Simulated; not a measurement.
## Run report: I, field-gradient calculation

The run: field-gradient calculation of I (Cmce, 4 atoms in the cell). Method and program: DFT, LDA, PAW with the program's default frozen-core files, scalar-relativistic, no spin polarisation.

The structure derives from an entry of the Crystallography Open Database. Its volume is 0.96 times that of the source entry. It belongs to a series of runs on one base structure; here: functional lda, volume scaled by 0.96, PAW files. Figures and captions count atoms from 1; the log counts them from 0 in places.

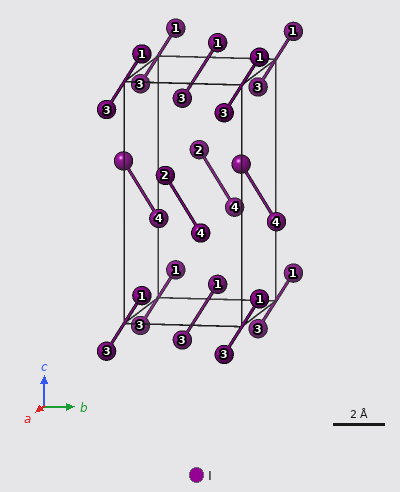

**Figure 1.** The input geometry (ball-and-stick view of the cell 2 times as large as that of the calculation, set on its symmetry axes, seen slightly off an axis; atoms are numbered from 1 in the order of the input). Near neighbours in the crystal (not all of them lie inside the picture): I has 1 I at 2.67 Å.

### Input
```yaml
crystal:
  lattice:
    - [3.5784737198, -2.3650973793, 0.0]
    - [3.5784737198, 2.3650973793, 0.0]
    - [0.0, 0.0, 9.6478216348]
  atoms:
    - { symbol: I, position: [0.85, 0.15, 0.117] }
    - { symbol: I, position: [0.65, 0.35, 0.617] }
    - { symbol: I, position: [0.15, 0.85, 0.883] }
    - { symbol: I, position: [0.35, 0.65, 0.383] }
kpoints:
  mp_grid: { grid: [6, 6, 3] }
scf:
  occupations: { method: fermi_dirac, width: 0.03 }
hamiltonian:
  xc: lda
  pseudopotentials: { kind: paw }
output:
  forces: true
  stress: true
  eigenvalues: true
  efg: { contact_densities: true }
  write_density: true
  write_potential: true
  elf: true
  volumetric_format: npy
```

Command:
```bash
dft run input.yaml --threads 1 --pin off --max-ram 4096MiB --backend cpu --events-out ev --progress --plain --runs-dir out
```

### What the program printed
```
I: output.efg is read without spin–orbit coupling, which moves field gradients at and beside such atoms by some per cent and up to a factor of two; PAW files take it under magnetization.noncollinear and magnetization.spin_orbit
Engine: dft, x86_64-unknown-linux-gnu
Pseudopotentials: kind: paw
Pseudopotential: I, paw, valence charge 17, recommended cutoff 420 eV (normal), I.paw
Functional definition: SPW92
  exchange = slater_x
  correlation = pw_c
Crystal: 4 atoms, lattice volume = 163.307 Å³
Basis set: ecut = 420 eV, 3165 PW (Γ)
Bands: 41, of which v1, the nominal top of the filled ones, is band 34 counted from 1 (33 counted from 0)
Symmetry: 8 space group operations
Space group: Cmce (ITA 64), of the structure as read, at distance tolerance 5.5e-5 Å
k-points: 26 of 108
Non-local potential: I, projectors of the file, l = 0: 2, l = 1: 2, l = 2: 2, l = 3: 2
PAW form: soft (Blöchl's): semilocal exchange-correlation on the pseudo side does not see the compensation charge
PAW frozen core: I, regenerated for the run's functional, and the local potential with it (the file was generated under x = pbe(κ = 0.804, μ = 0.2195149727645171), c = pbe(β = 0.06672455060314922))
PAW one-centre angular grid: I, 590 points (default); XC on 64 Gauss nodes
Initial density: superposition of atomic densities (neutral atoms: chi_scale 0, normalization atom), corrected by the library's trained network
Initial wavefunctions: pseudopotential atomic-orbital guess
Functional: x = slater, c = lda
SCF iter   1: F=—  HF=-29423.202496 eV  |F-HF|=—  |Δ(HF+E_count)|=         —  Δρ=4.21e-3  dr2=9.48e-3  ethr=1.77e-3  ⟨swp⟩=9.4  Hψ=5208  notcnv=0  defer=4
preconditioner: auto → Resta (q_TF=auto, 2.358 Å⁻¹)  ε∞=3.3  [insulator: Δε(μ)=1.221 eV  Ē_g=10.201 eV  σ=0.030 eV  W_gap=1.00  n_scr=36 (ndim 8)  ℏωp=15.4 eV  f_vac=0.039  D(μ)=0.00/eV (n_scr^D=0)  ε∞_Penn≈3.3]
SCF iter   2: F=—  HF=-29423.203544 eV  |F-HF|=—  |Δ(HF+E_count)|=   1.05e-3  Δρ=2.18e-3  dr2=3.13e-3  ethr=1.39e-5  ⟨swp⟩=2.2  Hψ=1693  notcnv=0  defer=43
SCF iter   3: F=—  HF=-29423.203511 eV  |F-HF|=—  |Δ(HF+E_count)|=   3.33e-5  Δρ=3.64e-4  dr2=3.41e-4  ethr=4.60e-6  ⟨swp⟩=3.0  Hψ=1951  notcnv=0  defer=43
SCF iter   4: F=—  HF=-29423.203440 eV  |F-HF|=—  |Δ(HF+E_count)|=   7.08e-5  Δρ=1.22e-4  dr2=3.39e-5  ethr=5.01e-7  ⟨swp⟩=3.0  Hψ=2029  notcnv=0  defer=43
SCF iter   5: F=—  HF=-29423.203443 eV  |F-HF|=—  |Δ(HF+E_count)|=   2.96e-6  Δρ=2.96e-5  dr2=2.45e-6  ethr=4.99e-8  ⟨swp⟩=2.0  Hψ=1277  notcnv=0  defer=43
SCF iter   6: F=—  HF=-29423.203443 eV  |F-HF|=—  |Δ(HF+E_count)|=   3.86e-7  Δρ=6.88e-6  dr2=1.38e-7  ethr=3.61e-9  ⟨swp⟩=3.0  Hψ=2023  notcnv=0  defer=43
SCF iter   7: F=-29423.203443 eV  HF=-29423.203443 eV  |F-HF|=8.08e-9  |Δ(HF+E_count)|=   1.41e-8  Δρ=1.97e-6  dr2=1.11e-8  ethr=1.47e-10  ⟨swp⟩=16.6  Hψ=7830  notcnv=0
SCF 1 converged in 7 iterations: F = -29423.203443 eV  dr2 = 1.11e-8
  greatest PAW one-centre occupation: 1.000 electrons in one spin orbital (limit 2), on the I atom at site 2 (counted from 0), in its partial waves of l = 2
SCF converged after 7 iterations
Free energy (F): -29423.203443 eV
Harris-Foulkes:  -29423.203443 eV  (|F-HF|=8.08e-9)
Internal energy: -29423.203443 eV  (E = F + TS)
E sigma→0 (E₀):  -29423.203443 eV
Fermi energy:    5.718064 eV
--- Per-component energies (eV) ---
  E_band       = -1577.533709
  E_kinetic    = 758.917055
  E_local      = -8061.733416  (includes V_loc(G=0)·N_el)
  E_nonlocal   = -347.096900
  E_hartree    = 4127.392597
  E_xc         = -509.037401
  E_vxc        = -514.195199  (∫ρ·V_xc dr)
  E_paw        = -18633.785018  (= ΣΔE_a)
  E_vpaw       = -1668.214217  (= ΣTr[D̂ρ^β])
  E_aug_tail   = 0.000196  (compensation charges beyond the density's cutoff)
  E_ewald      = -6760.985416
  E_core_change = 3.124860  (= ΣΔE_core)
  E_smearing   = -0.000000  (= −TS)
  E_closure    = 0.000000  (closes the sum)
  Σ components = -29423.203443   (vs F -29423.203443, Δ=0.00e0)
--- Forces (eV/Å), atoms counted from 1 ---
  atom   1  I     -0.00000000     0.41781044     0.74905610
  atom   2  I     -0.00000000    -0.41781044     0.74905610
  atom   3  I      0.00000000    -0.41781044    -0.74905610
  atom   4  I      0.00000000     0.41781044    -0.74905610
  max |Σ_I F_I| component: 2.22e-16 eV/Å
--- Stress (GPa, compression-positive) ---
       -0.584365       0.000000      -0.000000
        0.000000      -0.827586       0.000000
       -0.000000       0.000000       0.759144
  P = ⅓ Tr σ = -0.2176 GPa (-2.176 kbar)
--- PAW observables at the nuclei: V_zz in 10²¹ V/m², potentials from the cell's mean, atoms counted from 1 ---
  atom   1  I  V_zz =  +117.715227   η = 0.2912   by run symmetry: allowed
            electrostatic potential = -8886.298675 V   contact ρ = 1597689.754476 e/Å³
  atom   2  I  V_zz =  +117.715227   η = 0.2912   by run symmetry: allowed
            electrostatic potential = -8886.298675 V   contact ρ = 1597689.754476 e/Å³
  atom   3  I  V_zz =  +117.715227   η = 0.2912   by run symmetry: allowed
            electrostatic potential = -8886.298675 V   contact ρ = 1597689.754476 e/Å³
  atom   4  I  V_zz =  +117.715227   η = 0.2912   by run symmetry: allowed
            electrostatic potential = -8886.298675 V   contact ρ = 1597689.754476 e/Å³
--- Band table (eV; the first three rows and the last of 26) ---
  k-point 0: bands = ["-39.7849", "-39.7807", "-39.6630", "-39.6600", "-39.6583", "-39.6538", "-39.6242", "-39.6212", "-39.6001", "-39.5997", "-39.5661", "-39.5657", "-39.3153", "-39.3148", "-39.3136", "-39.3128", "-39.3122", "-39.3118", "-39.3094", "-39.3084", "-8.7300", "-8.1989", "-6.6660", "-5.5705", "0.3674", "1.8542", "3.2360", "3.3246", "3.8574", "3.8660", "3.9898", "4.5327", "5.0445", "5.0941", "6.4752", "7.3170", "10.1037", "10.1630", "10.3557", "11.9110", "12.3002"]
  k-point 1: bands = ["-39.7839", "-39.7818", "-39.6621", "-39.6606", "-39.6574", "-39.6551", "-39.6234", "-39.6219", "-39.6000", "-39.5998", "-39.5660", "-39.5658", "-39.3152", "-39.3150", "-39.3134", "-39.3130", "-39.3121", "-39.3119", "-39.3091", "-39.3086", "-8.6297", "-8.3761", "-6.3631", "-5.8296", "0.6870", "1.3870", "3.3947", "3.7167", "3.7453", "3.8885", "3.9545", "4.3041", "5.0592", "5.0838", "6.5125", "6.9291", "10.4610", "10.6057", "10.6277", "11.6525", "11.9228"]
  k-point 2: bands = ["-39.7846", "-39.7810", "-39.6628", "-39.6601", "-39.6580", "-39.6542", "-39.6240", "-39.6214", "-39.6000", "-39.5997", "-39.5660", "-39.5657", "-39.3152", "-39.3148", "-39.3134", "-39.3127", "-39.3121", "-39.3118", "-39.3094", "-39.3086", "-8.6356", "-8.1620", "-6.5894", "-5.6479", "0.3811", "1.5960", "2.6503", "2.8113", "3.6240", "3.7301", "4.3628", "4.8115", "4.8963", "4.8974", "6.4549", "7.1559", "10.5687", "10.7316", "10.9234", "11.8065", "11.9631"]
  k-point 25: bands = ["-39.7839", "-39.7818", "-39.6620", "-39.6605", "-39.6574", "-39.6552", "-39.6234", "-39.6218", "-39.6000", "-39.5997", "-39.5659", "-39.5656", "-39.3146", "-39.3145", "-39.3133", "-39.3130", "-39.3119", "-39.3117", "-39.3091", "-39.3086", "-8.2857", "-8.0773", "-6.1253", "-5.7170", "0.8514", "1.2296", "1.4136", "1.8101", "2.9154", "3.3116", "3.5345", "3.6152", "4.0669", "4.4217", "6.3308", "6.6104", "10.4836", "11.2003", "11.4900", "11.8723", "12.4512"]
```

### File rho_z.tsv
```
# z_ang	rho[e/angstrom^3]
# format = dft-planar-average/11
# lattice	3.578473720	-2.365097379	0.000000000
# lattice	3.578473720	2.365097379	0.000000000
# lattice	0.000000000	0.000000000	9.647821635
# sites	4
# site	53	3.578473720	-1.655568166	1.128795131
# site	53	3.578473720	-0.709529214	5.952705949
# site	53	3.578473720	1.655568166	8.519026504
# site	53	3.578473720	0.709529214	3.695115686
0.000000	1.479933e-1
0.133998	1.548184e-1
0.267995	1.750963e-1
0.401993	2.108248e-1
0.535990	2.893544e-1
0.669988	4.446108e-1
0.803985	6.553734e-1
0.937983	8.507563e-1
1.071980	9.613664e-1
1.205978	9.508159e-1
1.339975	8.229615e-1
1.473973	6.204931e-1
1.607970	4.138636e-1
1.741968	2.670898e-1
1.875965	1.904201e-1
2.009963	1.478989e-1
2.143960	1.179479e-1
2.277958	1.002235e-1
2.411955	9.430276e-2
2.545953	1.002235e-1
2.679950	1.179479e-1
2.813948	1.478989e-1
2.947945	1.904201e-1
3.081943	2.670898e-1
3.215941	4.138636e-1
3.349938	6.204931e-1
3.483936	8.229615e-1
3.617933	9.508159e-1
3.751931	9.613664e-1
3.885928	8.507563e-1
4.019926	6.553734e-1
4.153923	4.446108e-1
4.287921	2.893544e-1
4.421918	2.108248e-1
4.555916	1.750963e-1
4.689913	1.548184e-1
4.823911	1.479933e-1
4.957908	1.548184e-1
5.091906	1.750963e-1
5.225903	2.108248e-1
5.359901	2.893544e-1
5.493898	4.446108e-1
5.627896	6.553734e-1
5.761893	8.507563e-1
5.895891	9.613664e-1
6.029889	9.508159e-1
6.163886	8.229615e-1
6.297884	6.204931e-1
6.431881	4.138636e-1
6.565879	2.670898e-1
6.699876	1.904201e-1
6.833874	1.478989e-1
6.967871	1.179479e-1
7.101869	1.002235e-1
7.235866	9.430276e-2
7.369864	1.002235e-1
7.503861	1.179479e-1
7.637859	1.478989e-1
7.771856	1.904201e-1
7.905854	2.670898e-1
8.039851	4.138636e-1
8.173849	6.204931e-1
8.307846	8.229615e-1
8.441844	9.508159e-1
8.575841	9.613664e-1
8.709839	8.507563e-1
8.843836	6.553734e-1
8.977834	4.446108e-1
9.111832	2.893544e-1
9.245829	2.108248e-1
9.379827	1.750963e-1
9.513824	1.548184e-1
```

### File v_z.tsv
```
# z_ang	v_es[eV]	v_tot[eV]
# format = dft-planar-average/11
# xc	lda
# density_cutoff_ev	1680
# datasets	I=:simpson_from_first_knot:soft:shift=-2678021
# lattice	3.578473720	-2.365097379	0.000000000
# lattice	3.578473720	2.365097379	0.000000000
# lattice	0.000000000	0.000000000	9.647821635
# sites	4
# site	53	3.578473720	-1.655568166	1.128795131
# site	53	3.578473720	-0.709529214	5.952705949
# site	53	3.578473720	1.655568166	8.519026504
# site	53	3.578473720	0.709529214	3.695115686
0.000000	7.637028e0	-4.334324e-1
0.133998	7.336183e0	-7.863455e-1
0.267995	6.619222e0	-1.654539e0
0.401993	5.846944e0	-2.664532e0
0.535990	5.313318e0	-3.496608e0
0.669988	5.135931e0	-3.985390e0
0.803985	5.263340e0	-4.124824e0
0.937983	5.530226e0	-4.039178e0
1.071980	5.732394e0	-3.920226e0
1.205978	5.734162e0	-3.906128e0
1.339975	5.550924e0	-3.976883e0
1.473973	5.338968e0	-3.966694e0
1.607970	5.302600e0	-3.680037e0
1.741968	5.595896e0	-3.001425e0
1.875965	6.259462e0	-1.945567e0
2.009963	7.171346e0	-6.832274e-1
2.143960	8.050166e0	4.707065e-1
2.277958	8.610589e0	1.206487e0
2.411955	8.781310e0	1.437221e0
2.545953	8.610589e0	1.206487e0
2.679950	8.050166e0	4.707065e-1
2.813948	7.171346e0	-6.832274e-1
2.947945	6.259462e0	-1.945567e0
3.081943	5.595896e0	-3.001425e0
3.215941	5.302600e0	-3.680037e0
3.349938	5.338968e0	-3.966694e0
3.483936	5.550924e0	-3.976883e0
3.617933	5.734162e0	-3.906128e0
3.751931	5.732394e0	-3.920226e0
3.885928	5.530226e0	-4.039178e0
4.019926	5.263340e0	-4.124824e0
4.153923	5.135931e0	-3.985390e0
4.287921	5.313318e0	-3.496608e0
4.421918	5.846944e0	-2.664532e0
4.555916	6.619222e0	-1.654539e0
4.689913	7.336183e0	-7.863455e-1
4.823911	7.637028e0	-4.334324e-1
4.957908	7.336183e0	-7.863455e-1
5.091906	6.619222e0	-1.654539e0
5.225903	5.846944e0	-2.664532e0
5.359901	5.313318e0	-3.496608e0
5.493898	5.135931e0	-3.985390e0
5.627896	5.263340e0	-4.124824e0
5.761893	5.530226e0	-4.039178e0
5.895891	5.732394e0	-3.920226e0
6.029889	5.734162e0	-3.906128e0
6.163886	5.550924e0	-3.976883e0
6.297884	5.338968e0	-3.966694e0
6.431881	5.302600e0	-3.680037e0
6.565879	5.595896e0	-3.001425e0
6.699876	6.259462e0	-1.945567e0
6.833874	7.171346e0	-6.832274e-1
6.967871	8.050166e0	4.707065e-1
7.101869	8.610589e0	1.206487e0
7.235866	8.781310e0	1.437221e0
7.369864	8.610589e0	1.206487e0
7.503861	8.050166e0	4.707065e-1
7.637859	7.171346e0	-6.832274e-1
7.771856	6.259462e0	-1.945567e0
7.905854	5.595896e0	-3.001425e0
8.039851	5.302600e0	-3.680037e0
8.173849	5.338968e0	-3.966694e0
8.307846	5.550924e0	-3.976883e0
8.441844	5.734162e0	-3.906128e0
8.575841	5.732394e0	-3.920226e0
8.709839	5.530226e0	-4.039178e0
8.843836	5.263340e0	-4.124824e0
8.977834	5.135931e0	-3.985390e0
9.111832	5.313318e0	-3.496608e0
9.245829	5.846944e0	-2.664532e0
9.379827	6.619222e0	-1.654539e0
9.513824	7.336183e0	-7.863455e-1
```

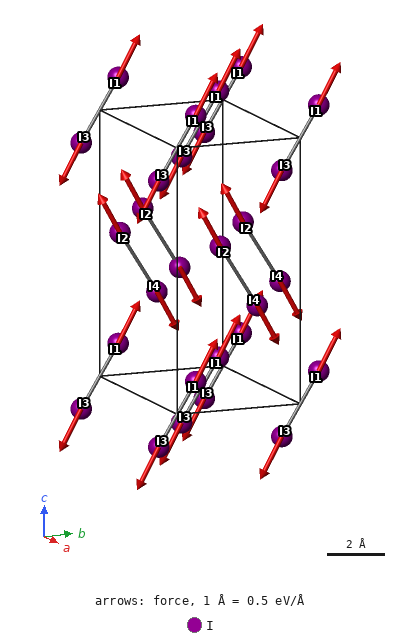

**Figure 2.** Forces on the atoms as red arrows (ball-and-stick view of the cell 2 times as large as that of the calculation, set on its symmetry axes, seen slightly off an axis; atoms are numbered from 1 in the order of the input). The largest act on all 4 I atoms (0.86 eV/Å). The geometry is not a stationary point of this energy.

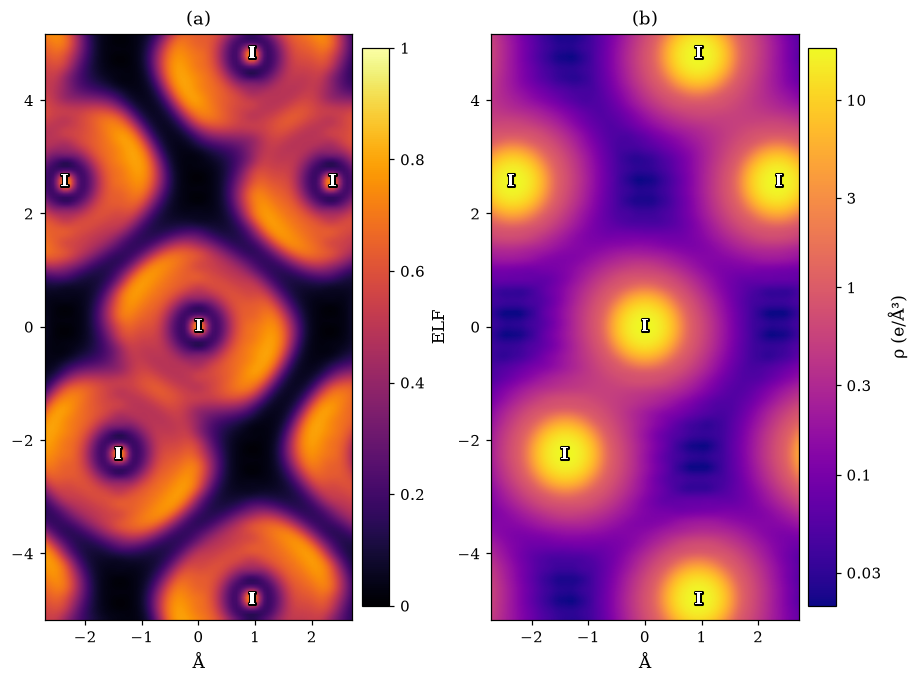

**Figure 3.** (a) ELF; (b) valence pseudo-density on the (100) plane of the conventional cell. I–I (2.67 Å): ρ is about 0.53 e/Å³ halfway; the ELF peaks at about 0.60 between the atoms. Away from the nuclei the density in this plane falls to 0.02 e/Å³ at its lowest. Core electrons are frozen (PAW), so the fields are smoothed inside the atomic spheres.

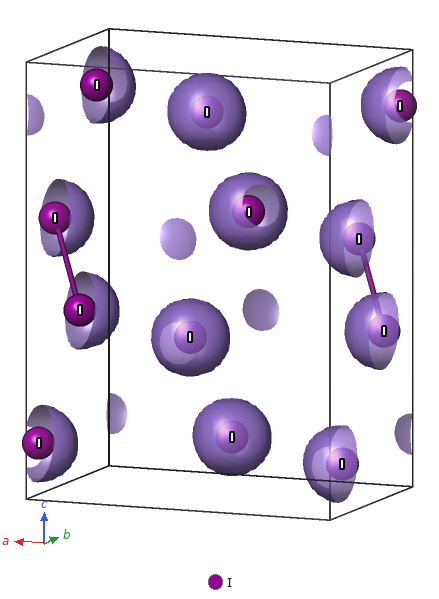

**Figure 4.** Isosurface of the valence pseudo-density at 1 e/Å³ (purple), seen at an oblique angle. Sticks mark near contacts. The outline is the cell set on symmetry axes. At this value the density breaks into separate islands; it holds about 65 % of the electrons treated as valence. It is pinched off along the I–I (2.67 Å) contacts. On the grid the lowest density along these lines, outside the cores, is 0.53 e/Å³ (I–I, 2.67 Å).

### Key numbers

- outcome: converged
- space group (tolerance 0.01 Å): Cmce (64)
- electrons treated: 68
- free energy: −29423.2034 eV
- Fermi energy: 5.718 eV
- gap on the k-point mesh: 1.24 eV
- pressure: −0.22 GPa
- field gradient V_zz (10²¹ V/m²): I 117.72, I 117.72, I 117.72, I 117.72
- largest force (length of the vector): 0.858 eV/Å
- hardware: 1 thread of Intel Xeon @ 2.70GHz, 189 GiB of memory available, shared host
- wall time: 12 s
- peak memory: 0.49 GiB

### Notes

The program warns: the field gradients leave out spin–orbit coupling.
